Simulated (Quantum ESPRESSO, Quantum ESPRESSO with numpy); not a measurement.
# CaC2: band edges, effective masses and transport, part 7 of 7

Wanted: the gap, valleys, effective masses and constant-relaxation-time transport of CaC2.

Quantum ESPRESSO 7.5; DFT PBEsol, scalar-relativistic, plane waves, PseudoDojo stringent norm-conserving pseudopotentials.

So far. Step 6 (Bands along a path): On this path the gap is indirect, 2.16 eV, with the valence top between Γ and Y0 and the conduction bottom at Γ. The least direct gap is 2.45 eV. Step 9 (Effective masses): The refined gap is 2.130 eV, 12 meV under the value on the ground-state mesh, which misses an extremum.

## Step 10: Transport from the interpolated bands

The bands are interpolated by star functions and summed on a fine mesh. With rigid bands and one relaxation time τ, the Seebeck coefficient is free of τ and the conductivities scale with it.

This step: DFT PBEsol, scalar-relativistic, plane waves, PseudoDojo stringent norm-conserving pseudopotentials (Quantum ESPRESSO with numpy post-processing).

Numbers from this step:

```yaml
hole_density_of_states_mass_at_300_k: 2.21 m_e, all valleys
electron_density_of_states_mass_at_300_k: 0.671 m_e, all valleys; rough where light
gap_used: 2.130 eV
```

Rigid bands, constant relaxation time; rows that the mesh does not resolve are left out. Transport, by row, the first 40 of 48 rows:

| T (K) | doping (cm^-3, + holes) | mu - E_VBM (eV) | S x (uV/K) | S y (uV/K) | S z (uV/K) | sigma/tau x (1/(Ω m s)) | sigma/tau y (1/(Ω m s)) | sigma/tau z (1/(Ω m s)) | kappa_e/tau x (W/(m K s)) | kappa_e/tau y (W/(m K s)) | kappa_e/tau z (W/(m K s)) | S² sigma/tau x (W/(m K² s)) | S² sigma/tau y (W/(m K² s)) | S² sigma/tau z (W/(m K² s)) | R_H, B along z (cm³/C) | Lorenz number (1e-8 V²/K²) | conductivity mass (m_e) | minority/majority carriers | mean S with tau ~ 1/DOS (uV/K) |
| --- | --- | --- | --- | --- | --- | --- | --- | --- | --- | --- | --- | --- | --- | --- | --- | --- | --- | --- | --- |
| 300 | -1.00e21 | 2.517 | -54.4 | -45.4 | -48 | 1.90e19 | 3.39e19 | 6.26e19 | 1.39e14 | 2.50e14 | 4.65e14 | 5.62e10 | 6.99e10 | 1.44e11 | -0.00353 | 2.47 | 0.732 | 4.30e-44 | -8.9 |
| 300 | -3.00e20 | 2.349 | -54.9 | -49.8 | -54.3 | 5.22e18 | 1.15e19 | 1.96e19 | 4.02e13 | 8.47e13 | 1.46e14 | 1.57e10 | 2.85e10 | 5.79e10 | -0.0191 | 2.48 | 0.698 | 9.40e-41 | -19 |
| 300 | -1.00e20 | 2.237 | -90.9 | -89.9 | -95.2 | 1.87e18 | 4.25e18 | 6.78e18 | 1.25e13 | 2.78e13 | 4.50e13 | 1.55e10 | 3.44e10 | 6.15e10 | -0.0611 | 2.2 | 0.655 | 2.10e-38 | -59.4 |
| 300 | -3.00e19 | 2.169 | -162.8 | -163.8 | -169.8 | 5.96e17 | 1.35e18 | 2.05e18 | 3.59e12 | 8.01e12 | 1.26e13 | 1.58e10 | 3.61e10 | 5.92e10 | -0.207 | 2.02 | 0.635 | 1.00e-36 | -123.8 |
| 300 | -1.00e19 | 2.128 | -245.6 | -247.4 | -253.8 | 2.04e17 | 4.58e17 | 6.85e17 | 1.17e12 | 2.60e12 | 4.03e12 | 1.23e10 | 2.80e10 | 4.41e10 | -0.622 | 1.93 | 0.628 | 1.40e-35 | -202.1 |
| 300 | -3.00e18 | 2.093 | -344.8 | -346.9 | -353.6 | 6.19e16 | 1.38e17 | 2.06e17 | 3.46e11 | 7.69e11 | 1.19e12 | 7.36e9 | 1.67e10 | 2.57e10 | -2.08 | 1.89 | 0.625 | 1.90e-34 | -299.2 |
| 300 | -1.00e18 | 2.063 | -438.1 | -440.4 | -447.1 | 2.07e16 | 4.63e16 | 6.85e16 | 1.15e11 | 2.55e11 | 3.94e11 | 3.97e9 | 8.97e9 | 1.37e10 | -6.23 | 1.88 | 0.624 | 1.80e-33 | -391.8 |
| 300 | -1.00e17 | 2.003 | -635.9 | -638.2 | -644.9 | 2.07e15 | 4.63e15 | 6.85e15 | 1.15e10 | 2.55e10 | 3.93e10 | 8.39e8 | 1.89e9 | 2.85e9 | -62.3 | 1.87 | 0.624 | 1.80e-31 | -589.3 |
| 300 | 1.00e17 | 0.1735 | 797.8 | 802.7 | 790.2 | 1.47e15 | 5.00e15 | 9.49e14 | 8.18e9 | 2.88e10 | 4.80e9 | 9.37e8 | 3.22e9 | 5.93e8 | 61.4 | 1.87 | 1.14 | 1.80e-31 | 749.4 |
| 300 | 1.00e18 | 0.1139 | 599.5 | 604.3 | 591.8 | 1.47e16 | 5.00e16 | 9.49e15 | 8.18e10 | 2.88e11 | 4.80e10 | 5.29e9 | 1.83e10 | 3.32e9 | 6.14 | 1.88 | 1.14 | 1.80e-33 | 551.1 |
| 300 | 3.00e18 | 0.0853 | 505 | 509.8 | 497.3 | 4.41e16 | 1.50e17 | 2.85e16 | 2.46e11 | 8.64e11 | 1.44e11 | 1.13e10 | 3.90e10 | 7.04e9 | 2.05 | 1.88 | 1.14 | 2.00e-34 | 456.8 |
| 300 | 1.00e19 | 0.0534 | 401.9 | 406.8 | 394.2 | 1.47e17 | 5.00e17 | 9.47e16 | 8.21e11 | 2.89e12 | 4.81e11 | 2.37e10 | 8.28e10 | 1.47e10 | 0.614 | 1.88 | 1.14 | 1.80e-35 | 354.1 |
| 300 | 3.00e19 | 0.023 | 309.1 | 313.9 | 301.3 | 4.40e17 | 1.50e18 | 2.82e17 | 2.48e12 | 8.75e12 | 1.45e12 | 4.20e10 | 1.48e11 | 2.56e10 | 0.205 | 1.9 | 1.14 | 1.80e-36 | 262.3 |
| 300 | 1.00e20 | -0.0151 | 211.7 | 216.5 | 203.5 | 1.46e18 | 5.01e18 | 9.23e17 | 8.47e12 | 3.00e13 | 4.88e12 | 6.52e10 | 2.35e11 | 3.82e10 | 0.0613 | 1.96 | 1.14 | 1.20e-37 | 167.7 |
| 300 | 3.00e20 | -0.0621 | 133.3 | 137.8 | 123.1 | 4.27e18 | 1.50e19 | 2.62e18 | 2.65e13 | 9.49e13 | 1.47e13 | 7.59e10 | 2.85e11 | 3.98e10 | 0.0204 | 2.07 | 1.16 | 6.70e-39 | 93.7 |
| 300 | 1.00e21 | -0.1471 | 71.7 | 75.3 | 53.4 | 1.33e19 | 4.87e19 | 7.18e18 | 9.08e13 | 3.35e14 | 4.35e13 | 6.83e10 | 2.76e11 | 2.05e10 | 0.00605 | 2.27 | 1.22 | 7.60e-41 | 34.8 |
| 600 | -1.00e21 | 2.501 | -97.5 | -83.9 | -89.5 | 1.88e19 | 3.33e19 | 6.20e19 | 2.71e14 | 4.85e14 | 9.12e14 | 1.79e11 | 2.35e11 | 4.97e11 | -0.00307 | 2.44 | 0.74 | 2.50e-22 | -19.2 |
| 600 | -3.00e20 | 2.33 | -124.8 | -109.7 | -117.8 | 5.34e18 | 1.12e19 | 1.94e19 | 9.05e13 | 1.72e14 | 3.06e14 | 8.31e10 | 1.35e11 | 2.70e11 | -0.0174 | 2.63 | 0.704 | 2.30e-20 | -44.2 |
| 600 | -1.00e20 | 2.213 | -172.7 | -164.3 | -173.2 | 1.83e18 | 4.05e18 | 6.66e18 | 2.78e13 | 5.48e13 | 9.44e13 | 5.47e10 | 1.09e11 | 2.00e11 | -0.0584 | 2.35 | 0.674 | 6.60e-19 | -109.7 |
| 600 | -3.00e19 | 2.125 | -257.6 | -252 | -261.2 | 5.66e17 | 1.26e18 | 2.02e18 | 7.87e12 | 1.58e13 | 2.68e13 | 3.75e10 | 8.01e10 | 1.38e11 | -0.2 | 2.19 | 0.66 | 1.20e-17 | -197.3 |
| 600 | -1.00e19 | 2.061 | -346.5 | -341.8 | -351.1 | 1.91e17 | 4.26e17 | 6.74e17 | 2.57e12 | 5.18e12 | 8.74e12 | 2.29e10 | 4.97e10 | 8.31e10 | -0.604 | 2.13 | 0.655 | 1.30e-16 | -286.2 |
| 600 | -3.00e18 | 1.996 | -448.1 | -443.8 | -453.2 | 5.74e16 | 1.28e17 | 2.02e17 | 7.66e11 | 1.55e12 | 2.60e12 | 1.15e10 | 2.53e10 | 4.16e10 | -2.02 | 2.11 | 0.654 | 1.50e-15 | -387.8 |
| 600 | -1.00e18 | 1.938 | -542.2 | -537.9 | -547.4 | 1.92e16 | 4.28e16 | 6.75e16 | 2.55e11 | 5.14e11 | 8.66e11 | 5.63e9 | 1.24e10 | 2.02e10 | -6.06 | 2.11 | 0.653 | 1.40e-14 | -481.9 |
| 600 | -1.00e17 | 1.819 | -740.3 | -736.1 | -745.6 | 1.92e15 | 4.28e15 | 6.75e15 | 2.55e10 | 5.14e10 | 8.65e10 | 1.05e9 | 2.32e9 | 3.75e9 | -60.6 | 2.1 | 0.653 | 1.40e-12 | -680 |
| 600 | 1.00e17 | 0.4059 | 894.3 | 900.6 | 873 | 1.37e15 | 4.86e15 | 7.88e14 | 1.53e10 | 5.61e10 | 7.24e9 | 1.09e9 | 3.95e9 | 6.01e8 | 61.1 | 1.87 | 1.2 | 1.40e-12 | 836.1 |
| 600 | 1.00e18 | 0.2868 | 695.9 | 702.2 | 674.6 | 1.37e16 | 4.86e16 | 7.88e15 | 1.53e11 | 5.61e11 | 7.24e10 | 6.62e9 | 2.40e10 | 3.59e9 | 6.11 | 1.87 | 1.2 | 1.40e-14 | 637.7 |
| 600 | 3.00e18 | 0.2298 | 601.3 | 607.6 | 580 | 4.10e16 | 1.46e17 | 2.36e16 | 4.58e11 | 1.68e12 | 2.17e11 | 1.48e10 | 5.39e10 | 7.95e9 | 2.04 | 1.87 | 1.2 | 1.50e-15 | 543.1 |
| 600 | 1.00e19 | 0.1671 | 497.8 | 504.1 | 476.5 | 1.36e17 | 4.86e17 | 7.86e16 | 1.53e12 | 5.61e12 | 7.24e11 | 3.38e10 | 1.24e11 | 1.79e10 | 0.611 | 1.87 | 1.21 | 1.30e-16 | 439.7 |
| 600 | 3.00e19 | 0.109 | 403.9 | 410.2 | 382.4 | 4.09e17 | 1.46e18 | 2.35e17 | 4.59e12 | 1.69e13 | 2.17e12 | 6.67e10 | 2.45e11 | 3.43e10 | 0.204 | 1.87 | 1.21 | 1.50e-17 | 345.9 |
| 600 | 1.00e20 | 0.0424 | 302.7 | 308.9 | 280.6 | 1.35e18 | 4.85e18 | 7.69e17 | 1.54e13 | 5.65e13 | 7.26e12 | 1.24e11 | 4.63e11 | 6.05e10 | 0.0611 | 1.89 | 1.21 | 1.20e-18 | 245.1 |
| 600 | 3.00e20 | -0.0266 | 215.1 | 221 | 191.3 | 3.98e18 | 1.44e19 | 2.19e18 | 4.64e13 | 1.72e14 | 2.18e13 | 1.84e11 | 7.04e11 | 8.02e10 | 0.0203 | 1.94 | 1.23 | 1.10e-19 | 158 |
| 600 | 1.00e21 | -0.126 | 132.5 | 137.4 | 105.5 | 1.25e19 | 4.64e19 | 6.09e18 | 1.54e14 | 5.73e14 | 7.32e13 | 2.19e11 | 8.75e11 | 6.78e10 | 0.00606 | 2.05 | 1.3 | 4.60e-21 | 75.7 |
| 900 | -1.00e21 | 2.477 | -130.7 | -115.8 | -123.2 | 1.86e19 | 3.26e19 | 6.12e19 | 3.79e14 | 6.72e14 | 1.28e15 | 3.18e11 | 4.36e11 | 9.30e11 | -0.00256 | 2.3 | 0.752 | 7.10e-15 | -40.7 |
| 900 | -3.00e20 | 2.296 | -184.9 | -164.7 | -175.1 | 5.45e18 | 1.08e19 | 1.91e19 | 1.33e14 | 2.44e14 | 4.45e14 | 1.86e11 | 2.93e11 | 5.87e11 | -0.0148 | 2.58 | 0.717 | 2.40e-13 | -78.8 |
| 900 | -1.00e20 | 2.169 | -248.5 | -230.7 | -242.4 | 1.83e18 | 3.82e18 | 6.51e18 | 4.53e13 | 8.31e13 | 1.49e14 | 1.13e11 | 2.03e11 | 3.82e11 | -0.0514 | 2.54 | 0.695 | 3.80e-12 | -152.1 |
| 900 | -3.00e19 | 2.058 | -338.7 | -322.7 | -334.8 | 5.54e17 | 1.18e18 | 1.97e18 | 1.35e13 | 2.48e13 | 4.42e13 | 6.36e10 | 1.23e11 | 2.21e11 | -0.179 | 2.48 | 0.685 | 5.30e-11 | -246.7 |
| 900 | -1.00e19 | 1.967 | -429.3 | -413.9 | -426.1 | 1.86e17 | 3.96e17 | 6.58e17 | 4.48e12 | 8.24e12 | 1.47e13 | 3.42e10 | 6.77e10 | 1.19e11 | -0.544 | 2.45 | 0.682 | 5.10e-10 | -338.5 |
| 900 | -3.00e18 | 1.872 | -531.5 | -516.4 | -528.7 | 5.57e16 | 1.19e17 | 1.98e17 | 1.34e12 | 2.47e12 | 4.39e12 | 1.57e10 | 3.17e10 | 5.52e10 | -1.82 | 2.45 | 0.681 | 5.80e-9 | -441.2 |
| 900 | -1.00e18 | 1.786 | -625.8 | -610.7 | -623 | 1.86e16 | 3.97e16 | 6.59e16 | 4.47e11 | 8.22e11 | 1.46e12 | 7.28e9 | 1.48e10 | 2.56e10 | -5.47 | 2.44 | 0.681 | 5.20e-8 | -535.5 |
| 900 | -1.00e17 | 1.607 | -824 | -808.9 | -821.3 | 1.86e15 | 3.97e15 | 6.59e15 | 4.47e10 | 8.24e10 | 1.46e11 | 1.26e9 | 2.60e9 | 4.44e9 | -54.7 | 2.44 | 0.681 | 5.30e-6 | -733.8 |

Mean of the diagonal. Table of Seebeck coefficient by p-type doping:

| p-type doping (cm^-3) | 300 K (μV/K) | 600 K (μV/K) | 900 K (μV/K) |
| --- | --- | --- | --- |
| 1.0e17 | 797 | 889 | 950 |
| 1.0e18 | 598 | 691 | 752 |
| 3.0e18 | 504 | 596 | 657 |
| 1.0e19 | 401 | 493 | 554 |
| 3.0e19 | 308 | 399 | 459 |
| 1.0e20 | 211 | 297 | 357 |
| 3.0e20 | 131 | 209 | 267 |
| 1.0e21 | 66.8 | 125 | 177 |

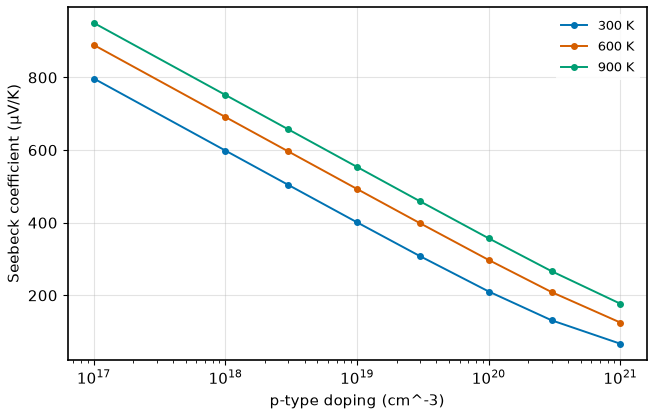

Seebeck coefficient against p-type doping.

The density of states has structure finer than the step of the table below, so its rows give means over 0.25 eV, whole bins alone (the curve runs from -1.5 to 3.62 eV). Peaks (eV: height): -1.060: 3.24, -0.740: 5.81.

The density of states by energy, zero at the valence-band maximum; means over each step:

| energy (eV) | density of states (states/eV/cell) |
| --- | --- |
| -1.25 | 2.59 |
| -1.00 | 2.76 |
| -0.75 | 4.13 |
| -0.50 | 2.84 |
| -0.25 | 0.880 |
| 0.00 | 0.136 |
| 0.25 | 0 |
| 0.50 | 0 |
| 0.75 | 0 |
| 1.00 | 0 |
| 1.25 | 0 |
| 1.50 | 0 |
| 1.75 | 0 |
| 2.00 | 1.7e-4 |
| 2.25 | 0.0661 |
| 2.50 | 0.301 |
| 2.75 | 0.562 |
| 3.00 | 0.594 |
| 3.25 | 0.639 |

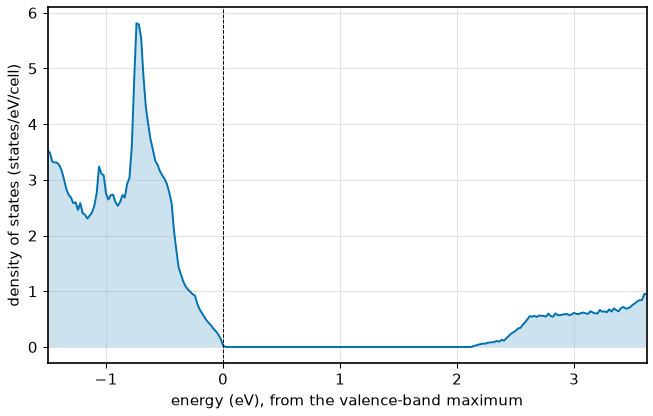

Density of states against energy.

Settings: bands on 12×12×12 points, 1647 star functions (5 a point), sums on 63×72×77; no shift of the gap.

The thermal density-of-states mass of electrons, 0.67 mₑ, agrees with 0.67 mₑ from the curvature and the valley count.

## Step 11: Outcome

| Item | Value |
| --- | --- |
| gap | 2.130 eV, indirect |
| valence-band maximum | Γ–Y0 at 0.57 |
| conduction-band minimum | Γ |
| electron masses (mₑ) | 0.385, 0.571, 1.35 |
| hole masses (mₑ) | 0.519, 1.8, 2.63 |
| hole valleys | 2 |
| Seebeck coefficient at 300 K, n-type 1e19 cm⁻³ (x, y, z) | -246, -247, -254 µV/K |
| Seebeck coefficient at 300 K, p-type 1e19 cm⁻³ (x, y, z) | 402, 407, 394 µV/K |

What this shows: CaC2 has an indirect gap of 2.13 eV at this level, from Γ–Y0 at 0.57 to Γ, with conductivity masses of 0.59 mₑ (from the curvature) for electrons and 1.1 mₑ for holes. The conduction valley is strongly anisotropic: its heaviest mass is 3.5 times its lightest. At 1e20 cm⁻³ and 300 K the power factor over τ is larger for holes, by a factor of 3.0; equal relaxation times are assumed, which favours heavy bands. Between 1e17 and 1e18 cm⁻³ the Seebeck coefficient of holes falls by 198 µV/K, the (k/e) ln 10 = 198 µV/K a decade of a non-degenerate gas. Semilocal functionals usually give gaps that are too small, and light masses that are too light along with them. Principal masses come from a fit over all directions and scatter against single directions by up to about 15 % where the bands are not parabolic.

Wall times in the study that this comes from, which may hold more runs than are used here (Quantum ESPRESSO's pw.x, PBEsol, CaC2, 3 atoms, cutoff 82 Ry), all on 4 MPI ranks of Arm Neoverse V1, shared host:

| run | k-mesh | dense mesh | runs | wall time |
| --- | --- | --- | --- | --- |
| SCF | 6×6×6 | – | 1 | 15 s |
| cell relaxation | 8×8×8 | – | 1 | 4.6 min |
| SCF | 8×8×8 | – | 1 | 32 s |
| states at fixed density | 12×12×12 | 12×12×12 | 1 | 79 s |
| bands at fixed density | – | – | 4 | 5.6 to 52 s each |

Each time is that of one step. Some steps read the files of earlier runs, which need not all be listed here.

[Launcher and loader lines and one remark on files are left out of these logs.]

[Logs are printed without paths, hosts, clocks, repeated set-up lines and the standing remarks that a program may print on its own settings, such as how far it seeks lower states.]

[Hosts, paths, dates, database ids (printed as entryN), source tags and the programs' standing remarks are cut or masked in the printed files.]
